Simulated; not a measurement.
**CH₃Cl₃NNb: one molecule under many settings**

Aim: run CH₃Cl₃NNb under a spread of inputs, and see what each costs and gives.

Computed with an electronic-structure code, Gaussian basis. Level: the settings change from run to run.

## (1) The geometry

An earlier PBE0-D4 in a triple-zeta def2 set relaxation fixed the geometry. Nb takes a core potential in def2 sets; no spin-orbit term is included.

SMILES `C[N]=[Nb]([Cl])([Cl])[Cl]`, 9 atoms, charge 0, spin multiplicity 1.

Atoms are counted from 1 here; the program's logs count them from 0.

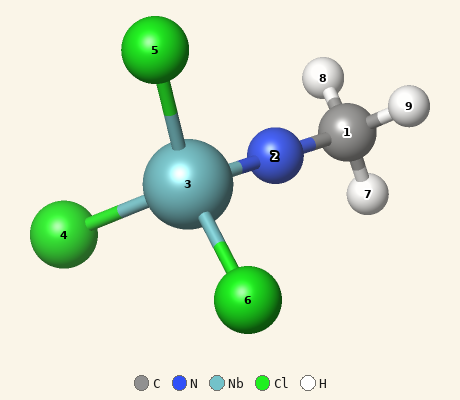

The geometry (carbon grey, nitrogen blue, niobium teal, chlorine green, hydrogen white); atoms are numbered from 1 in the order of the file.

## (2) wB97/def2-mTZVP

This run has multiplicity 3, a point charge of -1.00 e beside it, relativity set to none.

Input file in.yaml:

```yaml
crystal:
  periodic: [false, false, false]
  atoms:
    - {symbol: C, position_ang: [0.244830, -1.319123, 0.949229]}
    - {symbol: N, position_ang: [0.043488, -0.182693, 0.125748]}
    - {symbol: Nb, position_ang: [-0.204839, 1.198836, -0.873688]}
    - {symbol: Cl, position_ang: [-1.944689, 0.672362, -2.266015]}
    - {symbol: Cl, position_ang: [1.758353, 1.528772, -2.005119]}
    - {symbol: Cl, position_ang: [-0.704905, 2.927048, 0.542658]}
    - {symbol: H, position_ang: [-0.653441, -1.525005, 1.538892]}
    - {symbol: H, position_ang: [0.469106, -2.197517, 0.336769]}
    - {symbol: H, position_ang: [1.080597, -1.148877, 1.634425]}
basis:
  gaussian: {orbitals: def2-mTZVP, point_charges: [{charge: -1.00, position_ang: [5.268, 0.384, -0.533]}]}
magnetization: {spin_polarized: true, initial_magnetization: 2}
hamiltonian: {xc: {name: wB97}, pseudopotentials: {relativity: none}}
output: {forces: true}
```

The run is started by

```
> dft run in.yaml --threads 4 --pin off --events-out ev --progress --plain --max-ram 11315MiB
```

Standard output:

```text
Functional definition: wB97
  name "wB97"
  cite "Chai & Head-Gordon, J. Chem. Phys. 128, 084106 (2008) doi:10.1063/1.2834918"
  cite "Becke, J. Chem. Phys. 107, 8554 (1997) doi:10.1063/1.475007"
  parameter omega = 0.4/bohr
  parameter cx1 = 1.13116
  parameter cx2 = -2.74915
  parameter cx3 = 12.0900
  parameter cx4 = -5.71642
  parameter css1 = -2.55352
  parameter css2 = 11.8926
  parameter css3 = -26.9452
  parameter css4 = 17.0927
  parameter cos1 = 3.99051
  parameter cos2 = -17.0066
  parameter cos3 = 1.07292
  parameter cos4 = 8.88211
  # The coefficients of nought are those of the uniform gas.
  exchange = spin_sum(e_x_unif_sr(omega)*poly(b97_u_x, 1, cx1, cx2, cx3, cx4)) + exact_x_lr(omega)
  correlation = spin_sum(e_c_pw_same_spin*poly(b97_u_same, 1, css1, css2, css3, css4))
      + integral(e_c_pw_opposite_spin*poly(b97_u_opposite, 1, cos1, cos2, cos3, cos4))
1446 factors; their error is unknown
479 factors; integrals over basis functions are off by at most 1.3e-5 eV
mean field evaluation 1: about -41691.2818 eV, gradient 3.6e1 eV
mean field evaluation 2: about -41683.6326 eV, gradient 5.8e1 eV
mean field evaluation 4: about -41697.1687 eV, gradient 2.7e0 eV
mean field evaluation 8: about -41697.3587 eV, gradient 2.9e-1 eV
mean field evaluation 16: about -41697.3259 eV, gradient 2.5e-2 eV
mean field evaluation 32: about -41697.3266 eV, gradient 7.2e-6 eV
mean field -41697.32658082 eV, -1532.3484883820 hartree, gradient 7.2e-6 eV, S^2 2.009822; 6 other end points of the search recorded, 0 dependent functions left out
the calculation of the forces begins
reference -41697.32656492 eV, -1532.3484877979 hartree; 41, 39 occupied and 105, 107 virtual orbitals, 1446 factors
Total energy: -41697.32656492 eV, -1532.3484877979 hartree
Atom 0 at     0.244830    -1.319123     0.949229 Å, force     0.650670    -0.006023    -0.357262 eV/Å
Atom 1 at     0.043488    -0.182693     0.125748 Å, force     0.577677    -6.467738     4.873841 eV/Å
Atom 2 at    -0.204839     1.198836    -0.873688 Å, force     1.088787     5.408853    -4.535828 eV/Å
Atom 3 at    -1.944689     0.672362    -2.266015 Å, force    -1.119566    -0.207142    -0.663437 eV/Å
Atom 4 at     1.758353     1.528772    -2.005119 Å, force    -0.167332     0.201934    -0.129721 eV/Å
Atom 5 at    -0.704905     2.927048     0.542658 Å, force    -0.525261     0.903427     0.685151 eV/Å
Atom 6 at    -0.653441    -1.525005     1.538892 Å, force    -0.188415     0.139187     0.012289 eV/Å
Atom 7 at     0.469106    -2.197517     0.336769 Å, force    -0.140440    -0.019742    -0.005026 eV/Å
Atom 8 at     1.080597    -1.148877     1.634425 Å, force    -0.077326     0.104314     0.080951 eV/Å
Dipole moment:     0.743126    -0.969214     0.585063 e Å
```

It took 49 s on 4 threads of Arm Neoverse V2, shared host; peak memory 0.86 GiB.

Largest force 8.119 eV/Å, dipole 6.50 D, ⟨S²⟩ 2.010.

## (3) CAM-B3LYP/cc-pVTZ-DK

Set apart from the defaults: multiplicity 3, atoms shaken by 0.08 Å, D3(BJ) dispersion.

Input file in.yaml:

```yaml
crystal:
  periodic: [false, false, false]
  atoms:
    - {symbol: C, position_ang: [0.213045, -1.352946, 0.793400]}
    - {symbol: N, position_ang: [-0.011063, -0.187023, -0.044000]}
    - {symbol: Nb, position_ang: [-0.330147, 1.166668, -0.854985]}
    - {symbol: Cl, position_ang: [-1.812487, 0.669211, -2.185910]}
    - {symbol: Cl, position_ang: [1.702750, 1.629013, -1.926805]}
    - {symbol: Cl, position_ang: [-0.728295, 2.802592, 0.490020]}
    - {symbol: H, position_ang: [-0.633847, -1.671041, 1.579423]}
    - {symbol: H, position_ang: [0.479663, -2.214488, 0.240756]}
    - {symbol: H, position_ang: [0.982921, -1.193314, 1.758319]}
basis:
  gaussian: {orbitals: cc-pVTZ-DK}
magnetization: {spin_polarized: true, initial_magnetization: 2}
hamiltonian: {xc: {name: CAM-B3LYP}, dispersion: d3bj}
output: {forces: true}
```

Launched as before.

Standard output:

```text
Functional definition: CAM-B3LYP
  name "CAM-B3LYP"
  cite "Yanai, Tew & Handy, Chem. Phys. Lett. 393, 51 (2004) doi:10.1016/j.cplett.2004.06.011"
  cite "Iikura, Tsuneda, Yanai & Hirao, J. Chem. Phys. 115, 3540 (2001) doi:10.1063/1.1383587"
  cite "Becke, Phys. Rev. A 38, 3098 (1988) doi:10.1103/PhysRevA.38.3098"
  cite "Lee, Yang & Parr, Phys. Rev. B 37, 785 (1988) doi:10.1103/PhysRevB.37.785"
  cite "Vosko, Wilk & Nusair, Can. J. Phys. 58, 1200 (1980) doi:10.1139/p80-159"
  parameter alpha = 0.19
  parameter beta = 0.46
  parameter omega = 0.33/bohr
  parameter ac = 0.81
  # Exact exchange under (alpha + beta erf(omega r))/r, Becke's under what is left of 1/r.
  exchange = (1 - alpha - beta)*b88_x + beta*b88_x_sr(omega) + alpha*exact_x + beta*exact_x_lr(omega)
  correlation = (1 - ac)*vwn5_c + ac*lyp_c
2076 factors; their error is unknown
391 factors; integrals over basis functions are off by at most 1.4e-5 eV
mean field evaluation 1: about -144194.0421 eV, gradient 4.3e1 eV
mean field evaluation 2: about -144178.5816 eV, gradient 7.3e1 eV
mean field evaluation 4: about -144201.5229 eV, gradient 4.9e0 eV
mean field evaluation 8: about -144201.7007 eV, gradient 3.3e-1 eV
mean field evaluation 16: about -144201.7269 eV, gradient 9.8e-2 eV
mean field evaluation 32: about -144202.1465 eV, gradient 4.6e-1 eV
mean field -144202.21298391 eV, -5299.3335833880 hartree, gradient 5.3e-6 eV, S^2 2.009761; 6 other end points of the search recorded, 0 dependent functions left out
the calculation of the forces begins
reference -144202.21314951 eV, -5299.3335894739 hartree; 55, 53 occupied and 226, 228 virtual orbitals, 2076 factors
Total energy: -144202.52700956 eV, -5299.3451236178 hartree
Relativity: scalar
Atom 0 at     0.213045    -1.352946     0.793400 Å, force    -0.528785     1.212905     3.650821 eV/Å
Atom 1 at    -0.011063    -0.187023    -0.044000 Å, force     3.427535   -14.898573     9.763847 eV/Å
Atom 2 at    -0.330147     1.166668    -0.854985 Å, force     2.294977    11.119577    -5.822484 eV/Å
Atom 3 at    -1.812487     0.669211    -2.185910 Å, force    -5.235667    -1.612724    -4.596375 eV/Å
Atom 4 at     1.702750     1.629013    -1.926805 Å, force     0.429372     0.105347    -0.043110 eV/Å
Atom 5 at    -0.728295     2.802592     0.490020 Å, force    -0.720150     3.457681     2.647284 eV/Å
Atom 6 at    -0.633847    -1.671041     1.579423 Å, force     0.902655     1.101095    -2.199672 eV/Å
Atom 7 at     0.479663    -2.214488     0.240756 Å, force     0.596784    -0.656107    -0.549093 eV/Å
Atom 8 at     0.982921    -1.193314     1.758319 Å, force    -1.166720     0.170798    -2.851218 eV/Å
Dipole moment:    -0.253461    -1.020533     0.619263 e Å
```

Wall time 1.7 min (4 threads of Arm Neoverse V2, shared host); peak memory 3 GiB.

Largest force 18.140 eV/Å, dipole 5.86 D, ⟨S²⟩ 2.010.

## (4) wB97X-V/def2-TZVP

Input file in.yaml:

```yaml
crystal:
  periodic: [false, false, false]
  atoms:
    - {symbol: C, position_ang: [0.244830, -1.319123, 0.949229]}
    - {symbol: N, position_ang: [0.043488, -0.182693, 0.125748]}
    - {symbol: Nb, position_ang: [-0.204839, 1.198836, -0.873688]}
    - {symbol: Cl, position_ang: [-1.944689, 0.672362, -2.266015]}
    - {symbol: Cl, position_ang: [1.758353, 1.528772, -2.005119]}
    - {symbol: Cl, position_ang: [-0.704905, 2.927048, 0.542658]}
    - {symbol: H, position_ang: [-0.653441, -1.525005, 1.538892]}
    - {symbol: H, position_ang: [0.469106, -2.197517, 0.336769]}
    - {symbol: H, position_ang: [1.080597, -1.148877, 1.634425]}
basis:
  gaussian: {orbitals: def2-TZVP}
hamiltonian: {xc: {name: wB97X-V}}
output: {forces: true}
```

Launched as before.

Standard output:

```text
Functional definition: wB97X-V
  name "wB97X-V"
  cite "Mardirossian & Head-Gordon, Phys. Chem. Chem. Phys. 16, 9904 (2014) doi:10.1039/C3CP54374A"
  cite "Becke, J. Chem. Phys. 107, 8554 (1997) doi:10.1063/1.475007"
  cite "Vydrov & Van Voorhis, J. Chem. Phys. 133, 244103 (2010) doi:10.1063/1.3521275"
  parameter omega = 0.3/bohr
  parameter cx = 0.167
  parameter cx1 = 0.603
  parameter cx2 = 1.194
  parameter css0 = 0.556
  parameter css1 = -0.257
  parameter cos0 = 1.219
  parameter cos1 = -1.850
  parameter b = 6.0
  parameter c = 0.01
  exchange = spin_sum(e_x_unif_sr(omega)*poly(b97_u_x, 1 - cx, cx1, cx2)) + cx*exact_x_sr(omega) + exact_x_lr(omega)
  correlation = spin_sum(e_c_pw_same_spin*poly(b97_u_same, css0, css1))
      + integral(e_c_pw_opposite_spin*poly(b97_u_opposite, cos0, cos1)) + vv10(b, c)
1598 factors; their error is unknown
339 factors; integrals over basis functions are off by at most 2.0e-5 eV
mean field evaluation 1: about -41685.2089 eV, gradient 7.0e1 eV
mean field evaluation 2: about -41636.0296 eV, gradient 1.8e2 eV
mean field evaluation 4: about -41695.4447 eV, gradient 4.4e0 eV
mean field evaluation 8: about -41695.5025 eV, gradient 1.2e-1 eV
mean field evaluation 16: about -41695.5847 eV, gradient 2.4e-4 eV
mean field -41695.58465957 eV, -1532.2844739569 hartree, gradient 8.3e-5 eV, S^2 0.000000; 0 other end points of the search recorded, 0 dependent functions left out
the calculation of the forces begins
reference -41695.58465671 eV, -1532.2844738517 hartree; 40, 40 occupied and 191, 191 virtual orbitals, 1598 factors
Total energy: -41695.58465671 eV, -1532.2844738517 hartree
Atom 0 at     0.244830    -1.319123     0.949229 Å, force     0.073586    -0.409893     0.296562 eV/Å
Atom 1 at     0.043488    -0.182693     0.125748 Å, force    -0.133376     0.739122    -0.534446 eV/Å
Atom 2 at    -0.204839     1.198836    -0.873688 Å, force     0.077513    -0.433218     0.313529 eV/Å
Atom 3 at    -1.944689     0.672362    -2.266015 Å, force    -0.045126     0.003732    -0.046262 eV/Å
Atom 4 at     1.758353     1.528772    -2.005119 Å, force     0.045258     0.024150    -0.039175 eV/Å
Atom 5 at    -0.704905     2.927048     0.542658 Å, force    -0.015074     0.058846     0.022427 eV/Å
Atom 6 at    -0.653441    -1.525005     1.538892 Å, force    -0.018125     0.007317     0.003043 eV/Å
Atom 7 at     0.469106    -2.197517     0.336769 Å, force     0.001866    -0.004562    -0.019563 eV/Å
Atom 8 at     1.080597    -1.148877     1.634425 Å, force     0.013479     0.014506     0.003885 eV/Å
Dipole moment:     0.078873    -0.442785     0.320657 e Å
```

It took 15 s on 4 threads of Arm Neoverse V2, shared host; peak memory 1 GiB.

Largest force 0.922 eV/Å, dipole 2.65 D.

## (5) SVWN5/def2-mTZVP

Options: coordinates scaled by 1.25.

Input file in.yaml:

```yaml
crystal:
  periodic: [false, false, false]
  atoms:
    - {symbol: C, position_ang: [0.306038, -1.648904, 1.186536]}
    - {symbol: N, position_ang: [0.054360, -0.228366, 0.157185]}
    - {symbol: Nb, position_ang: [-0.256048, 1.498545, -1.092110]}
    - {symbol: Cl, position_ang: [-2.430861, 0.840453, -2.832519]}
    - {symbol: Cl, position_ang: [2.197941, 1.910965, -2.506399]}
    - {symbol: Cl, position_ang: [-0.881131, 3.658810, 0.678322]}
    - {symbol: H, position_ang: [-0.816801, -1.906257, 1.923616]}
    - {symbol: H, position_ang: [0.586383, -2.746897, 0.420961]}
    - {symbol: H, position_ang: [1.350747, -1.436097, 2.043032]}
basis:
  gaussian: {orbitals: def2-mTZVP}
hamiltonian: {xc: {name: SVWN5}}
```

Launched as before.

Standard output:

```text
Functional definition: SVWN5
  name "SVWN5"
  cite "Dirac, Proc. Camb. Phil. Soc. 26, 376 (1930) doi:10.1017/S0305004100016108"
  cite "Slater, Phys. Rev. 81, 385 (1951) doi:10.1103/PhysRev.81.385"
  cite "Vosko, Wilk & Nusair, Can. J. Phys. 58, 1200 (1980) doi:10.1139/p80-159"
  exchange = slater_x
  correlation = vwn5_c
1446 factors; their error is unknown
mean field evaluation 1: about -41515.9222 eV, gradient 1.0e2 eV
mean field evaluation 2: about -40782.6280 eV, gradient 4.2e2 eV
mean field evaluation 4: about -41192.3226 eV, gradient 3.0e2 eV
mean field evaluation 8: about -41546.7952 eV, gradient 1.3e0 eV
mean field evaluation 16: about -41534.3663 eV, gradient 5.4e1 eV
mean field evaluation 32: about -41542.2186 eV, gradient 4.5e1 eV
mean field -41546.77301612 eV, -1526.8157469281 hartree, gradient 2.5e-5 eV, S^2 0.000000; 4 other end points of the search recorded, 0 dependent functions left out
reference -41546.77308052 eV, -1526.8157492948 hartree; 40, 40 occupied and 106, 106 virtual orbitals, 1446 factors
Total energy: -41546.77308052 eV, -1526.8157492948 hartree
```

It took 1.9 s on 4 threads of Arm Neoverse V2, shared host.

## (6) BHLYP/STO-3G

Options: atoms shaken by 0.08 Å, a point charge of 2.00 e beside it, D3(BJ) with three-body dispersion, the search for lower states set to full.

Input file in.yaml:

```yaml
crystal:
  periodic: [false, false, false]
  atoms:
    - {symbol: C, position_ang: [0.233360, -1.373519, 0.824207]}
    - {symbol: N, position_ang: [0.015986, -0.261431, 0.072297]}
    - {symbol: Nb, position_ang: [-0.012531, 1.176018, -0.968868]}
    - {symbol: Cl, position_ang: [-1.914327, 0.669084, -2.220172]}
    - {symbol: Cl, position_ang: [1.728332, 1.428186, -2.029999]}
    - {symbol: Cl, position_ang: [-0.637067, 2.890561, 0.555699]}
    - {symbol: H, position_ang: [-0.578117, -1.601609, 1.625767]}
    - {symbol: H, position_ang: [0.425568, -2.206236, 0.292003]}
    - {symbol: H, position_ang: [1.046130, -1.370059, 1.774241]}
basis:
  gaussian: {orbitals: STO-3G, point_charges: [{charge: 2.00, position_ang: [4.256, -0.573, -0.877]}]}
hamiltonian: {xc: {name: BHLYP}, dispersion: d3bjatm}
scf: {lower_state_search: full}
output: {forces: true}
```

Same command.

Standard output:

```text
Functional definition: BHLYP
  name "BHLYP"
  cite "Becke, J. Chem. Phys. 98, 1372 (1993) doi:10.1063/1.464304"
  cite "Becke, Phys. Rev. A 38, 3098 (1988) doi:10.1103/PhysRevA.38.3098"
  cite "Lee, Yang & Parr, Phys. Rev. B 37, 785 (1988) doi:10.1103/PhysRevB.37.785"
  parameter a = 0.5
  exchange = (1 - a)*b88_x + a*exact_x
  correlation = lyp_c
813 factors; integrals over basis functions are off by at most 2.6e-4 eV
mean field evaluation 1: about -140869.3131 eV, gradient 4.9e1 eV
mean field evaluation 2: about -140869.3458 eV, gradient 4.9e1 eV
mean field evaluation 4: about -140877.4507 eV, gradient 6.1e0 eV
mean field evaluation 8: about -140877.5772 eV, gradient 2.3e-1 eV
mean field evaluation 16: about -140877.5773 eV, gradient 2.0e-5 eV
mean field evaluation 32: about -140830.4266 eV, gradient 8.2e1 eV
mean field evaluation 64: about -140877.5773 eV, gradient 1.4e-3 eV
mean field -140877.57732556 eV, -5177.1554764629 hartree, gradient 2.0e-5 eV, S^2 0.000000; 2 other end points of the search recorded, 0 dependent functions left out
the calculation of the forces begins
reference -140877.57748194 eV, -5177.1554822098 hartree; 54, 54 occupied and 13, 13 virtual orbitals, 813 factors
Total energy: -140878.09473122 eV, -5177.1744907700 hartree
Atom 0 at     0.233360    -1.373519     0.824207 Å, force     0.390815    -1.063766    11.338109 eV/Å
Atom 1 at     0.015986    -0.261431     0.072297 Å, force     1.284898     6.983959    -4.635168 eV/Å
Atom 2 at    -0.012531     1.176018    -0.968868 Å, force   -11.967597    -2.496355     7.597757 eV/Å
Atom 3 at    -1.914327     0.669084    -2.220172 Å, force     1.934394     0.578787     0.775228 eV/Å
Atom 4 at     1.728332     1.428186    -2.029999 Å, force     7.830798     0.482616    -3.986290 eV/Å
Atom 5 at    -0.637067     2.890561     0.555699 Å, force     1.097185    -1.812470    -1.806459 eV/Å
Atom 6 at    -0.578117    -1.601609     1.625767 Å, force     0.196003     0.287132    -2.549847 eV/Å
Atom 7 at     0.425568    -2.206236     0.292003 Å, force     0.681470    -4.132029    -2.641867 eV/Å
Atom 8 at     1.046130    -1.370059     1.774241 Å, force    -1.334709     0.953528    -3.890235 eV/Å
Dipole moment:    -0.034523    -0.302232     0.216355 e Å
```

It took 2.7 s on 4 threads of Arm Neoverse V2, shared host.

Largest force 14.394 eV/Å, dipole 1.79 D.

## (7) B3LYP5/def2-TZVPP

Set apart from the defaults: atoms shaken by 0.15 Å, the search for lower states set to light.

Input file in.yaml:

```yaml
crystal:
  periodic: [false, false, false]
  atoms:
    - {symbol: C, position_ang: [0.338946, -1.168971, 0.869534]}
    - {symbol: N, position_ang: [0.062608, -0.142693, -0.025431]}
    - {symbol: Nb, position_ang: [-0.314832, 0.826414, -0.988624]}
    - {symbol: Cl, position_ang: [-1.708564, 0.623507, -2.216977]}
    - {symbol: Cl, position_ang: [1.633662, 1.383667, -1.917617]}
    - {symbol: Cl, position_ang: [-0.708930, 2.762501, 0.639910]}
    - {symbol: H, position_ang: [-0.640480, -1.639094, 1.554948]}
    - {symbol: H, position_ang: [0.267620, -2.073972, 0.215369]}
    - {symbol: H, position_ang: [1.137128, -1.310088, 1.783661]}
basis:
  gaussian: {orbitals: def2-TZVPP}
hamiltonian: {xc: {name: B3LYP5}}
scf: {lower_state_search: light}
output: {forces: true}
```

The command is unchanged.

Standard output:

```text
Functional definition: B3LYP5
  name "B3LYP5"
  cite "Stephens, Devlin, Chabalowski & Frisch, J. Phys. Chem. 98, 11623 (1994) doi:10.1021/j100096a001"
  cite "Becke, Phys. Rev. A 38, 3098 (1988) doi:10.1103/PhysRevA.38.3098"
  cite "Lee, Yang & Parr, Phys. Rev. B 37, 785 (1988) doi:10.1103/PhysRevB.37.785"
  cite "Vosko, Wilk & Nusair, Can. J. Phys. 58, 1200 (1980) doi:10.1139/p80-159"
  parameter a0 = 0.2
  parameter ax = 0.72
  parameter ac = 0.81
  exchange = (1 - a0 - ax)*slater_x + ax*b88_x + a0*exact_x
  correlation = (1 - ac)*vwn5_c + ac*lyp_c
1813 factors; their error is unknown
mean field evaluation 1: about -41673.6360 eV, gradient 8.6e1 eV
mean field evaluation 2: about -41620.4203 eV, gradient 1.7e2 eV
mean field evaluation 4: about -41686.5216 eV, gradient 1.8e1 eV
mean field evaluation 8: about -41687.2116 eV, gradient 9.6e-2 eV
mean field evaluation 16: about -41687.3010 eV, gradient 4.1e-4 eV
mean field -41687.30096777 eV, -1531.9800538980 hartree, gradient 7.1e-6 eV, S^2 0.000000; 0 other end points of the search recorded, 0 dependent functions left out
the calculation of the forces begins
reference -41687.30130236 eV, -1531.9800661940 hartree; 40, 40 occupied and 246, 246 virtual orbitals, 1813 factors
Total energy: -41687.30130236 eV, -1531.9800661940 hartree
Atom 0 at     0.338946    -1.168971     0.869534 Å, force    -2.047722    -6.049359     4.040931 eV/Å
Atom 1 at     0.062608    -0.142693    -0.025431 Å, force     7.438014   -22.546746    21.959035 eV/Å
Atom 2 at    -0.314832     0.826414    -0.988624 Å, force     5.752532    29.318303    -7.284123 eV/Å
Atom 3 at    -1.708564     0.623507    -2.216977 Å, force   -14.967607    -3.660757   -12.463329 eV/Å
Atom 4 at     1.633662     1.383667    -1.917617 Å, force     1.856285     0.238533    -1.162966 eV/Å
Atom 5 at    -0.708930     2.762501     0.639910 Å, force    -0.015305    -1.252041    -1.029617 eV/Å
Atom 6 at    -0.640480    -1.639094     1.554948 Å, force     1.846905     2.276005    -1.673725 eV/Å
Atom 7 at     0.267620    -2.073972     0.215369 Å, force     1.332641     0.267022     0.618851 eV/Å
Atom 8 at     1.137128    -1.310088     1.783661 Å, force    -1.195743     1.409040    -3.005057 eV/Å
Dipole moment:    -0.155483    -1.024903    -0.068363 e Å
```

It took 9.5 s on 4 threads of Arm Neoverse V2, shared host; peak memory 1.1 GiB.

Largest force 32.340 eV/Å, dipole 4.99 D.

[end of part 1 of 2]
